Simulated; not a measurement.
Consider AcClO, space group P4/nmm.

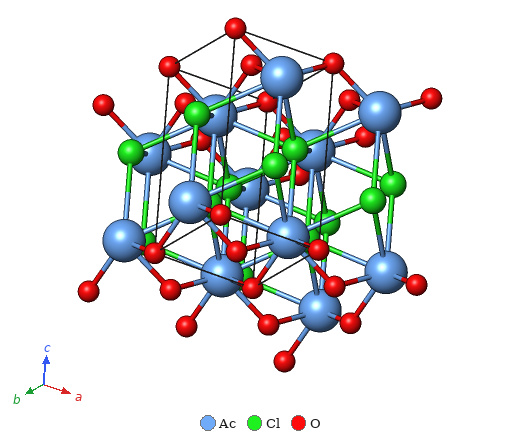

The structure (actinium blue, chlorine green, oxygen red). 2×2×1 cells are drawn. Some periodic images of atoms are drawn too.

```
Ac Cl O
1.0
     4.24873    0.00000    0.00000
     0.00000    4.24873    0.00000
     0.00000    0.00000    7.43846
Ac Cl O
2 2 2
Direct
  0.00000 0.50000 0.16980
  0.50000 0.00000 0.83020
  0.00000 0.50000 0.64184
  0.50000 0.00000 0.35816
  0.00000 0.00000 0.00000
  0.50000 0.50000 0.00000
```

Method: DFT LDA, scalar-relativistic, plane waves, PAW. Run with cutoff 590 eV, 6×6×4 k-mesh, Gaussian occupations, smearing width 0.01 eV, band mesh 8×8×6, PAW set dft+soft 2, V/V0 1.05. Semilocal functionals usually give gaps that are too small, and light masses that are too light along with them. Spin–orbit coupling is left out, which can shift and split bands of the heavier elements.

The database entry behind the starting cell is an old determination (1949), so it need not match the best structure at ambient conditions.

**Question.** Predict the electronic bands.

The 68 valence electrons fill 34 bands exactly, which allows a gap. The path shows a nearly direct (within 0.01 eV) gap of 4.48 eV (valence top between M and Γ, conduction bottom at Γ).

Electronic bands along the path, in eV, zero at the Fermi level of the run; v1 is the highest filled band, c1 the lowest empty one:

| point | v4 | v3 | v2 | v1 | c1 | c2 | c3 | c4 |
| --- | --- | --- | --- | --- | --- | --- | --- | --- |
| Γ | -3.32 | -2.54 | -2.24 | -2.24 | 2.24 | 2.35 | 3.18 | 3.86 |
| X | -3.23 | -3.23 | -2.67 | -2.67 | 3.34 | 3.34 | 3.60 | 3.60 |
| M | -2.92 | -2.92 | -2.44 | -2.44 | 3.56 | 3.56 | 4.47 | 4.47 |
| Γ | -3.32 | -2.54 | -2.24 | -2.24 | 2.24 | 2.35 | 3.18 | 3.86 |
| Z | -3.05 | -3.05 | -2.37 | -2.37 | 2.79 | 3.18 | 3.41 | 3.92 |
| R | -2.92 | -2.92 | -2.68 | -2.68 | 3.39 | 3.39 | 4.52 | 4.52 |
| A | -2.81 | -2.81 | -2.44 | -2.44 | 4.25 | 4.25 | 4.31 | 4.31 |
| Z | -3.05 | -3.05 | -2.37 | -2.37 | 2.79 | 3.18 | 3.41 | 3.92 |
| jump to X | -3.23 | -3.23 | -2.67 | -2.67 | 3.34 | 3.34 | 3.60 | 3.60 |
| R | -2.92 | -2.92 | -2.68 | -2.68 | 3.39 | 3.39 | 4.52 | 4.52 |
| jump to M | -2.92 | -2.92 | -2.44 | -2.44 | 3.56 | 3.56 | 4.47 | 4.47 |
| A | -2.81 | -2.81 | -2.44 | -2.44 | 4.25 | 4.25 | 4.31 | 4.31 |

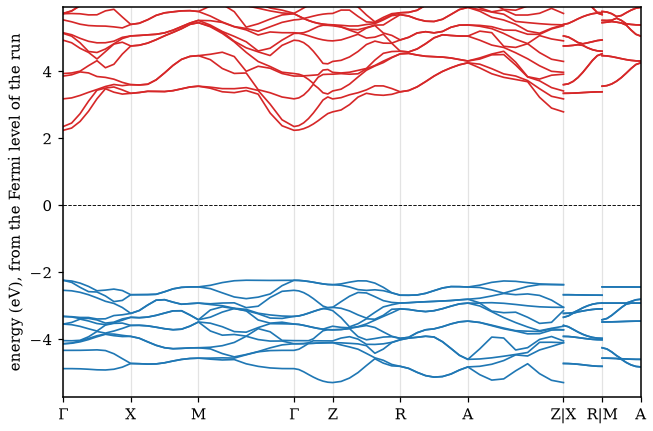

Electronic bands along the path; lines of filled and empty bands in two colours.

Wall times in the study that this comes from, which may hold more runs than are used here (LDA, AcClO, 6 atoms, cutoff 590 eV), all on 4 threads of AMD EPYC 9R45 (Zen 5), shared host:

| run | k-mesh | dense mesh | runs | wall time |
| --- | --- | --- | --- | --- |
| SCF | 4×4×4 | – | 1 | 1.3 s |
| relaxation of atoms | 6×6×4 | – | 1 | 8.2 s |
| SCF, dense-mesh levels and bands, from a saved state | 6×6×4 | 10×10×6 | 1 | 5.4 s |
| SCF and states at listed k-points, from a saved state | 6×6×4 | – | 15 | 1.7 to 6.1 s each |
| cell relaxation | 6×6×4 | – | 4 | 9.6 to 13 s each |
| SCF, dense-mesh levels and bands, from a saved state | 6×6×4 | 8×8×6 | 4 | 4.2 to 4.8 s each |

Each time is that of one step. Some steps read the files of earlier runs, which need not all be listed here.

[Launcher and loader lines and one remark on files are left out of these logs.]

[Logs are printed without paths, hosts, clocks, repeated set-up lines and the standing remarks that a program may print on its own settings, such as how far it seeks lower states.]

[Hosts, paths, dates, database ids (printed as entryN), source tags and the programs' standing remarks are cut or masked in the printed files.]
